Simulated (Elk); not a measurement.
# MgS (Niningerite): optical spectra by all-electron TDDFT kernels and BSE

Wanted: ε₂ and ε(0) of MgS (Niningerite) at five levels, with cost.

Main program and level: Elk 11.2.3 (patched build); PBE with a scissors shift, linear response and BSE, all-electron APW+lo.

**1. Starting point**

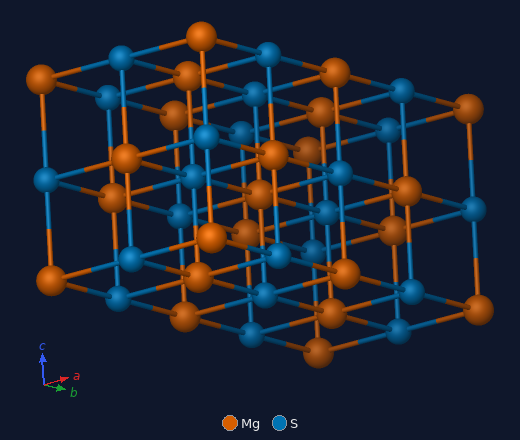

The starting structure, seen from a free direction (magnesium orange, sulfur blue). 1×2×1 cells are drawn. This picture shows the conventional cell, with its axes. Some periodic images of atoms are drawn too.

Structure file:

```cif
data_structure
_symmetry_space_group_name_H-M 'Fm-3m'
_symmetry_Int_Tables_number 225
_cell_length_a 5.2033
_cell_length_b 5.2033
_cell_length_c 5.2033
_cell_angle_alpha 90.000
_cell_angle_beta 90.000
_cell_angle_gamma 90.000
_cell_volume 140.88
loop_
_atom_site_label
_atom_site_type_symbol
_atom_site_symmetry_multiplicity
_atom_site_Wyckoff_symbol
_atom_site_fract_x
_atom_site_fract_y
_atom_site_fract_z
_atom_site_occupancy
Mg1 Mg 4 a 0.00000 0.00000 0.00000 1
S1 S 4 b 0.50000 0.00000 0.00000 1
```

The cell and positions come from the Crystallography Open Database and are kept as given unless a step says otherwise.

**2. Ground state**

The input, elk.in:

```
tasks
  0

xctype
  20

rgkmax
  8.5

gmaxvr
  18.0

lmaxapw
  10

lmaxo
  8

nxlo
  2

lorbcnd
  .true.

autolinengy
  .true.

tshift
  .false.

ngridk
  6 6 6

swidth
  0.0005

maxscl
  80

sppath
  './'

avec
  0.0000000000 4.9164059721 4.9164059721
  4.9164059721 0.0000000000 4.9164059721
  4.9164059721 4.9164059721 0.0000000000

atoms
  2
  'Mg.in'
  1
  0.0000000000 0.0000000000 0.0000000000
  'S.in'
  1
  0.5000000000 0.5000000000 0.5000000000
```

The run is started by

```console
$ OMP_NUM_THREADS=4 elk > log
```

Numbers of over 12 decimals in the logs are rounded to 6 here.

Output:

```text
┌─────────────────────────┐
│ Elk code version 11.2.3 │
└─────────────────────────┘

All units are atomic (Hartree, Bohr, etc.)

┌─────────────────────────────────────────────────┐
│ Ground-state run starting from atomic densities │
└─────────────────────────────────────────────────┘

Lattice vectors :
   0.000000000       4.916405972       4.916405972
   4.916405972       0.000000000       4.916405972
   4.916405972       4.916405972       0.000000000

Reciprocal lattice vectors :
 -0.6390018789      0.6390018789      0.6390018789
  0.6390018789     -0.6390018789      0.6390018789
  0.6390018789      0.6390018789     -0.6390018789

Unit cell volume      :    237.6693664
Brillouin zone volume :    1.043677682

Muffin-tin inner radius fraction :   0.1000000000E-01

Nuclei treated as point charges

Species : 1 (Mg)
 parameters loaded from : Mg.in
 name : magnesium
 nuclear charge    :   -12.00000000
 electronic charge :    12.00000000
 atomic mass :    44305.30466
 muffin-tin radius :    2.200000000
 number of radial points in muffin-tin :    793
 inner part over the whole radius :   0.9941530515E-02
 number on inner part of muffin-tin    :    552
 approximate nuclear radius :   0.5710277704E-04
 number of mesh points to nuclear radius :    241
 atomic positions (lattice), magnetic fields (Cartesian) :
  1 :   0.00000000  0.00000000  0.00000000    0.00000000  0.00000000  0.00000000

Species : 2 (S)
 parameters loaded from : S.in
 name : sulphur
 nuclear charge    :   -16.00000000
 electronic charge :    16.00000000
 atomic mass :    58450.91931
 muffin-tin radius :    2.200000000
 number of radial points in muffin-tin :    793
 inner part over the whole radius :   0.9890556315E-02
 number on inner part of muffin-tin    :    554
 approximate nuclear radius :   0.6195814986E-04
 number of mesh points to nuclear radius :    251
 atomic positions (lattice), magnetic fields (Cartesian) :
  1 :   0.50000000  0.50000000  0.50000000    0.00000000  0.00000000  0.00000000

Total number of atoms per unit cell :    2
Total muffin-tin volume :    89.20447620
 ratio of muffin-tin to unit cell volume :   0.3753301385

Spin treatment :
 spin-unpolarised

Number of Bravais lattice symmetries :   48
Number of crystal symmetries         :   48
Crystal has inversion symmetry
Real symmetric eigensolver will be used

k-point grid :      6     6     6
k-point offset :    0.000000000       0.000000000       0.000000000
k-point set is reduced with full crystal symmetry group
Total number of k-points :       16

Muffin-tin radius times maximum |G+k| :    8.500000000
 using average radius
Maximum |G+k| for APW functions       :    3.863636364
Maximum (1/2)|G+k|²                   :    7.463842975
Maximum |G| for potential and density :    18.00000000
Constant for pseudocharge density :   10
 order of it for each species :   17  17
[...]
│ Loop number : 1 │
└─────────────────┘

Energies :
 Fermi                       :     0.41685890900066E-01
 sum of occupied eigenvalues :     -330.70633678247
 electron kinetic            :      602.16843861408
 core electron kinetic       :      522.85907189495
 Coulomb                     :     -1159.8841206375
 Coulomb potential           :     -874.79123243310
 nuclear-nuclear             :     -114.53500129020
 electron-nuclear            :     -1218.4376800346
 Hartree                     :      173.08856068726
 Madelung                    :     -722.48850442099
 xc potential                :     -58.083542963455
 exchange                    :     -41.174448853873
 correlation                 :     -1.082696
 electron entropic           :    -0.10217665945993E-11
 total energy                :     -599.97282639867

Difference between fixed linearisation and Fermi energies (dlefe) :  -0.1218741029

Density of states at Fermi energy :   0.1999583149E-06
 (states/Hartree/unit cell)

Estimated indirect band gap :   0.1329923256
 from k-point 1 to k-point 13
Estimated direct band gap   :   0.1573297423
 at k-point 1

Charges :
 core                        :    12.00000000
 valence                     :    16.00000000
 interstitial                :    2.792816799
 muffin-tins (core leakage)
  species : 1 (Mg)
   atom 1                    :    10.38834091     ( -0.9828258696E-07)
  species : 2 (S)
   atom 1                    :    14.81884229     (  0.6916433855E-04)
 total in muffin-tins        :    25.20718320
 total calculated charge     :    27.99991196
 total charge                :    28.00000000
 error                       :   0.8803942617E-04

[... loops left out ...]

┌──────────────────┐
│ Loop number : 15 │
└──────────────────┘

Energies :
 Fermi                       :     0.168562
 sum of occupied eigenvalues :     -327.65292880790
 electron kinetic            :      601.60614877347
 core electron kinetic       :      522.58740744839
 Coulomb                     :     -1159.0667750819
 Coulomb potential           :     -874.78139447711
 nuclear-nuclear             :     -114.53500129020
 electron-nuclear            :     -1216.7312508631
 Hartree                     :      172.19947707143
 Madelung                    :     -721.67607784336
 xc potential                :     -54.477683104252
 exchange                    :     -41.091914020566
 correlation                 :     -1.085202
 electron entropic           :    -0.10219291564461E-11
 total energy                :     -599.63774220716

Difference between fixed linearisation and Fermi energies (dlefe) :  -0.1309788751

Density of states at Fermi energy :   0.1999583539E-06
 (states/Hartree/unit cell)

Estimated indirect band gap :   0.1023379725
 from k-point 1 to k-point 13
Estimated direct band gap   :   0.1366022852
 at k-point 1

Charges :
 core                        :    12.00000000
 valence                     :    16.00000000
 interstitial                :    2.907834377
 muffin-tins (core leakage)
  species : 1 (Mg)
   atom 1                    :    10.44951059     ( -0.9828258873E-07)
  species : 2 (S)
   atom 1                    :    14.64265503     (  0.7125975333E-04)
 total in muffin-tins        :    25.09216562
 total calculated charge     :    27.99991316
 total charge                :    28.00000000
 error                       :   0.8683739198E-04

┌──────────────────────────────┐
│ Self-consistent loop stopped │
└──────────────────────────────┘

Wrote STATE.OUT
```

It took 8 s on 4 threads of Arm Neoverse V1, shared host; peak memory 0.13 GiB.

Gap 2.78 eV, least direct gap 3.72 eV on this mesh.

**3. TB09 potential**

The TB09 potential is fitted to give wider gaps than a GGA at the cost of a density functional; the difference of the two least direct gaps sets the scissors shift.

elk.in: that of step 2 with these lines changed.

```diff
@@ -4,3 +4,3 @@
 xctype
-  20
+  100 208 12
 
@@ -18,9 +18,3 @@
 
-nxlo
-  2
-
 lorbcnd
-  .true.
-
-autolinengy
   .true.
@@ -37,3 +31,12 @@
 maxscl
-  80
+  35
+
+mixtype
+  3
+
+epspot
+  1.e-5
+
+epsengy
+  1.0
```

The run is started by

```console
$ OMP_NUM_THREADS=4 elk > log
```

Output:

```text
┌─────────────────────────┐
│ Elk code version 11.2.3 │
└─────────────────────────┘

All units are atomic (Hartree, Bohr, etc.)

┌─────────────────────────────────────────────────┐
│ Ground-state run starting from atomic densities │
└─────────────────────────────────────────────────┘

Lattice vectors :
   0.000000000       4.916405972       4.916405972
   4.916405972       0.000000000       4.916405972
   4.916405972       4.916405972       0.000000000

Reciprocal lattice vectors :
 -0.6390018789      0.6390018789      0.6390018789
[...]
valence                     :    16.00000000
 interstitial                :    2.871342066
 muffin-tins (core leakage)
  species : 1 (Mg)
   atom 1                    :    10.37654961     ( -0.9828258918E-07)
  species : 2 (S)
   atom 1                    :    14.75210832     (  0.6568461276E-04)
 total in muffin-tins        :    25.12865793
 total calculated charge     :    27.99991448
 total charge                :    28.00000000
 error                       :   0.8552474996E-04

Tran-Blaha '09 constant c :    1.231844712

┌──────────────────────────────┐
│ Self-consistent loop stopped │
└──────────────────────────────┘

Wrote STATE.OUT
[key lines of the parts left out:]
total energy                :     -557.27771507743
```

The job ended after 27 s (4 threads; peak memory 0.15 GiB).

Gap 4.03 eV, least direct gap 5.22 eV on this mesh. The potential's own target was not met, but the gap had settled. The shift taken is 1.507 eV.

**4. Shifted mesh for spectra**

Spectra converge faster on a mesh shifted off the symmetry points, so the states are solved again there.

elk.in: that of step 3 with these lines changed.

```diff
@@ -4,3 +4,3 @@
 xctype
-  100 208 12
+  20
 
@@ -18,3 +18,9 @@
 
+nxlo
+  2
+
 lorbcnd
+  .true.
+
+autolinengy
   .true.
@@ -25,3 +31,3 @@
 ngridk
-  6 6 6
+  4 4 4
 
@@ -31,12 +37,9 @@
 maxscl
-  35
+  80
 
-mixtype
-  3
+vkloff
+  0.05 0.15 0.25
 
-epspot
-  1.e-5
-
-epsengy
-  1.0
+nempty
+  10
```

The run is started by

```console
$ OMP_NUM_THREADS=4 elk > log
```

Output:

```text
┌─────────────────────────┐
│ Elk code version 11.2.3 │
└─────────────────────────┘

All units are atomic (Hartree, Bohr, etc.)

┌─────────────────────────────────────────────────┐
│ Ground-state run starting from atomic densities │
└─────────────────────────────────────────────────┘

Lattice vectors :
   0.000000000       4.916405972       4.916405972
   4.916405972       0.000000000       4.916405972
   4.916405972       4.916405972       0.000000000

Reciprocal lattice vectors :
 -0.6390018789      0.6390018789      0.6390018789
[...]
Charges :
 core                        :    12.00000000
 valence                     :    16.00000000
 interstitial                :    2.905174301
 muffin-tins (core leakage)
  species : 1 (Mg)
   atom 1                    :    10.44831033     ( -0.9828258651E-07)
  species : 2 (S)
   atom 1                    :    14.64651537     (  0.7130432274E-04)
 total in muffin-tins        :    25.09482570
 total calculated charge     :    27.99991396
 total charge                :    28.00000000
 error                       :   0.8604296978E-04

┌──────────────────────────────┐
│ Self-consistent loop stopped │
└──────────────────────────────┘

Wrote STATE.OUT
[key lines of the parts left out:]
total energy                :     -599.63684331431
```

Wall time 20 s (4 threads); peak memory 0.15 GiB.

Gap 2.91 eV, least direct gap 3.95 eV on this mesh.

**5. Independent particles**

The simplest spectrum: a sum over transitions, no local fields.

elk.in: that of step 4 with these lines changed.

```diff
@@ -1,3 +1,4 @@
 tasks
-  0
+  120
+  121
 
@@ -33,8 +34,2 @@
 
-swidth
-  0.0005
-
-maxscl
-  80
-
 vkloff
@@ -44,2 +39,20 @@
   10
+
+swidth
+  0.00551
+
+scissor
+  0.05539
+
+gmaxrf
+  2.5
+
+wplot
+  284 100 0
+  0.0 0.5227
+
+optcomp
+  1 1
+  2 2
+  3 3
```

The run is started by

```console
$ OMP_NUM_THREADS=4 elk > log
```

Output:

```text
┌─────────────────────────────────┐
│ Elk code version 11.2.3 started │
└─────────────────────────────────┘

Info(readinput): the functional depends on the density's gradient
 muffin-tin radial points multiplied by    2.00000
 (not where nrmtscf is given)

┌────────────────────┐
│ Current task : 120 │
└────────────────────┘

Info(genpmat): 1 of 64 k-points
Info(genpmat): 2 of 64 k-points
[... further progress lines ...]

Info(writepmat):
 momentum matrix elements written to file PMAT.OUT

┌────────────────────┐
│ Current task : 121 │
└────────────────────┘
Info(dielectric): 1 of 64 k-points
Info(dielectric): 2 of 64 k-points
[... further progress lines ...]

Info(dielectric):
 dielectric tensor written to EPSILON_ij.OUT
 optical conductivity written to SIGMA_ij.OUT
 for components
  i = 1, j = 1
  i = 2, j = 2
  i = 3, j = 3

┌──────────────────┐
│ Elk code stopped │
└──────────────────┘
```

The job ended after 1.4 s (4 threads; peak memory 0.1 GiB; 4.3 s of CPU time).

ε(0) = 5.45, tallest peak 21.3 at 6.96 eV.

**6. RPA with local fields**

Local fields come in through the Hartree kernel.

elk.in: that of step 5 with these lines changed.

```diff
@@ -1,4 +1,3 @@
 tasks
-  120
-  121
+  320
 
@@ -47,3 +46,3 @@
 gmaxrf
-  2.5
+  1.5
 
@@ -57,2 +56,5 @@
   3 3
+
+fxctype
+  1
```

The run is started by

```console
$ OMP_NUM_THREADS=4 elk > log
```

Output:

```text
┌─────────────────────────────────┐
│ Elk code version 11.2.3 started │
└─────────────────────────────────┘

Info(readinput): the functional depends on the density's gradient
 muffin-tin radial points multiplied by    2.00000
 (not where nrmtscf is given)

┌────────────────────┐
│ Current task : 320 │
└────────────────────┘
Info(tddftlr): 1 of 64 k-points
Info(tddftlr): 2 of 64 k-points
[... further progress lines ...]

Info(tddftlr):
 Dielectric tensor written to EPSILON_TDDFT_ij.OUT
 Inverse written to EPSINV_TDDFT_ij.OUT
 Macroscopic part written to EPSM_TDDFT_ij.OUT
 for components
  i = 1, j = 1
  i = 2, j = 2
  i = 3, j = 3

 Faraday angle parameters Δδ and Δβ written to FARADAY.OUT
 MOKE Kerr angle written to KERR_TDDFT.OUT
 Magnetic linear dichroism (MLD) spectrum written to MLD.OUT

 Note that the q-vector is zero and therefore the head of the
 tensor is a 3 × 3 matrix and the wings are 3 × ngrf matrices

┌──────────────────┐
│ Elk code stopped │
└──────────────────┘
```

Elapsed: 3.4 s, on 4 threads; peak memory 0.11 GiB; 12 s of CPU time.

ε(0) = 4.81, tallest peak 17.6 at 6.91 eV.

**7. Bootstrap kernel**

The bootstrap kernel is long-ranged and tied to the screening, and can bind an exciton.

elk.in: that of step 6 with these lines changed.

```diff
@@ -58,3 +58,3 @@
 fxctype
-  1
+  210
```

The run is started by

```console
$ OMP_NUM_THREADS=4 elk > log
```

Output:

```text
┌─────────────────────────────────┐
│ Elk code version 11.2.3 started │
└─────────────────────────────────┘

Info(readinput): the functional depends on the density's gradient
 muffin-tin radial points multiplied by    2.00000
 (not where nrmtscf is given)

┌────────────────────┐
│ Current task : 320 │
└────────────────────┘
Info(tddftlr): 1 of 64 k-points
Info(tddftlr): 3 of 64 k-points
[... further progress lines ...]
Info(tddftlr): done 10 bootstrap iterations
 head of matrix v⁻¹⸍² f_xc v⁻¹⸍² :   0.1535357514
  multiplied by -4π gives α :   -1.929387155

Info(tddftlr):
 Dielectric tensor written to EPSILON_TDDFT_ij.OUT
 Inverse written to EPSINV_TDDFT_ij.OUT
 Macroscopic part written to EPSM_TDDFT_ij.OUT
 for components
  i = 1, j = 1
  i = 2, j = 2
  i = 3, j = 3

 Faraday angle parameters Δδ and Δβ written to FARADAY.OUT
 MOKE Kerr angle written to KERR_TDDFT.OUT
 Magnetic linear dichroism (MLD) spectrum written to MLD.OUT

 Note that the q-vector is zero and therefore the head of the
 tensor is a 3 × 3 matrix and the wings are 3 × ngrf matrices

┌──────────────────┐
│ Elk code stopped │
└──────────────────┘
```

It took 3.3 s on 4 threads; peak memory 0.11 GiB; 12 s of CPU time.

ε(0) = 5.42, tallest peak 28.4 at 6.71 eV.

**8. Adiabatic LDA kernel**

A local kernel lacks the 1/q² term that binds excitons in a solid.

elk.in: that of step 7 with these lines changed.

```diff
@@ -58,3 +58,3 @@
 fxctype
-  210
+  3
```

The run is started by

```console
$ OMP_NUM_THREADS=4 elk > log
```

Output:

```text
┌─────────────────────────────────┐
│ Elk code version 11.2.3 started │
└─────────────────────────────────┘

Info(readinput): the functional depends on the density's gradient
 muffin-tin radial points multiplied by    2.00000
 (not where nrmtscf is given)

┌────────────────────┐
│ Current task : 320 │
└────────────────────┘
Info(tddftlr): 1 of 64 k-points
Info(tddftlr): 2 of 64 k-points
[... further progress lines ...]

Info(tddftlr):
 Dielectric tensor written to EPSILON_TDDFT_ij.OUT
 Inverse written to EPSINV_TDDFT_ij.OUT
 Macroscopic part written to EPSM_TDDFT_ij.OUT
 for components
  i = 1, j = 1
  i = 2, j = 2
  i = 3, j = 3

 Faraday angle parameters Δδ and Δβ written to FARADAY.OUT
 MOKE Kerr angle written to KERR_TDDFT.OUT
 Magnetic linear dichroism (MLD) spectrum written to MLD.OUT

 Note that the q-vector is zero and therefore the head of the
 tensor is a 3 × 3 matrix and the wings are 3 × ngrf matrices

┌──────────────────┐
│ Elk code stopped │
└──────────────────┘
```

Elapsed: 4.5 s, on 4 threads; peak memory 0.11 GiB.

ε(0) = 4.94, tallest peak 18.2 at 6.91 eV.

**9. Inverse dielectric matrix**

The static inverse dielectric matrix screens the electron-hole attraction in the next steps.

elk.in: that of step 8 with these lines changed.

```diff
@@ -1,3 +1,3 @@
 tasks
-  320
+  180
 
@@ -46,3 +46,3 @@
 gmaxrf
-  1.5
+  2.5
 
@@ -56,5 +56,2 @@
   3 3
-
-fxctype
-  3
```

The run is started by

```console
$ OMP_NUM_THREADS=4 elk > log
```

Output:

```text
┌─────────────────────────────────┐
│ Elk code version 11.2.3 started │
└─────────────────────────────────┘

Info(readinput): the functional depends on the density's gradient
 muffin-tin radial points multiplied by    2.00000
 (not where nrmtscf is given)

┌────────────────────┐
│ Current task : 180 │
└────────────────────┘

Info(epsinv): 1 of 8 q-points
Info(epsinv): 2 of 8 q-points
[... further progress lines ...]

Info(writeepsinv):
 inverse RPA dielectric function, ϵ⁻¹(G,G',q,w), written to EPSINV.OUT

┌──────────────────┐
│ Elk code stopped │
└──────────────────┘
```

Elapsed: 35 s, on 4 threads; peak memory 0.11 GiB; 2.2 min of CPU time.

**10. BSE**

Light makes an electron and a hole together. The Bethe-Salpeter equation adds their screened attraction and their exchange, in a window of bands around the gap.

elk.in: that of step 9 with these lines changed.

```diff
@@ -1,3 +1,5 @@
 tasks
-  180
+  185
+  186
+  187
 
@@ -57,2 +59,8 @@
 
+nvbse
+  3
+
+ncbse
+  3
+
 sppath
```

The run is started by

```console
$ OMP_NUM_THREADS=4 elk > log
```

Output:

```text
┌─────────────────────────────────┐
│ Elk code version 11.2.3 started │
└─────────────────────────────────┘

Info(readinput): the functional depends on the density's gradient
 muffin-tin radial points multiplied by    2.00000
 (not where nrmtscf is given)

┌────────────────────┐
│ Current task : 185 │
└────────────────────┘

Info(writehmlbse): setting up BSE Hamiltonian matrix
Info(hmlxbse): 1 of 64 k-points
Info(hmlxbse): 3 of 64 k-points
[... further progress lines ...]

Info(writehmlbse): BSE Hamiltonian matrix written to HMLBSE.OUT

┌────────────────────┐
│ Current task : 186 │
└────────────────────┘
Info(writeevbse): diagonalising the BSE Hamiltonian matrix

Info(writeevbse):
 BSE eigenvectors and eigenvalues written to EVBSE.OUT
 BSE eigenvalues written to EIGVAL_BSE.OUT

┌────────────────────┐
│ Current task : 187 │
└────────────────────┘

Info(dielectric_bse):
 dielectric tensor written to EPSILON_BSE_ij.OUT
 for components
  i = 1, j = 1
  i = 2, j = 2
  i = 3, j = 3

┌──────────────────┐
│ Elk code stopped │
└──────────────────┘
```

It took 34 s on 4 threads; peak memory 0.12 GiB.

ε(0) = 5.77, tallest peak 28.6 at 5.96 eV; lowest state 4.869 eV.

The ε₂, BSE has structure finer than the step of the table below, so its rows give means over 1 eV, whole bins alone (the curve runs from 0 to 14.2 eV). Peaks (eV: height): 4.9: 9.68, 6.0: 28.6.

Broadening 0.15 eV; scissors 1.51 eV from TB09; shifted mesh; transition window only; mean of xx, yy and zz. Limits: finite bands, cutoff and mesh; coarse k mesh; exciton not shown settled in the k mesh. The ε₂, BSE by photon energy; means over each step:

```tsv
photon energy (eV)	ε₂, BSE
1	0.0393
2	0.0956
3	0.214
4	0.739
5	6.95
6	17.4
7	7.70
8	4.30
9	5.42
10	2.70
11	1.91
12	1.19
13	0.370
```

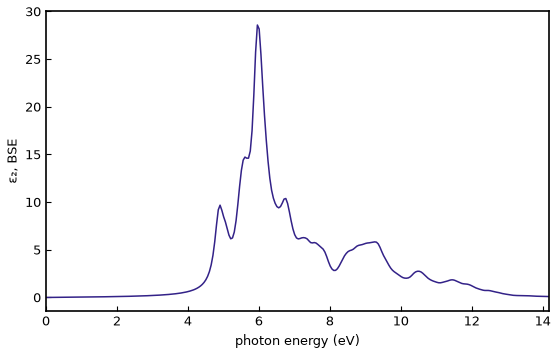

ε₂, BSE against photon energy.

(Continued in part 2 of 2.)

[Paths, hosts, dates, memory and timing lines, banners, echoed tables and standing remarks are left out of the program output.]

[Logs are printed without paths, hosts, clocks, repeated set-up lines and the standing remarks that a program may print on its own settings, such as how far it seeks lower states.]

[Runs of the session that timed out or met a known fault of the program may be left out.]

[Hosts, paths, dates, database ids (printed as entryN), source tags and the programs' standing remarks are cut or masked in the printed files.]
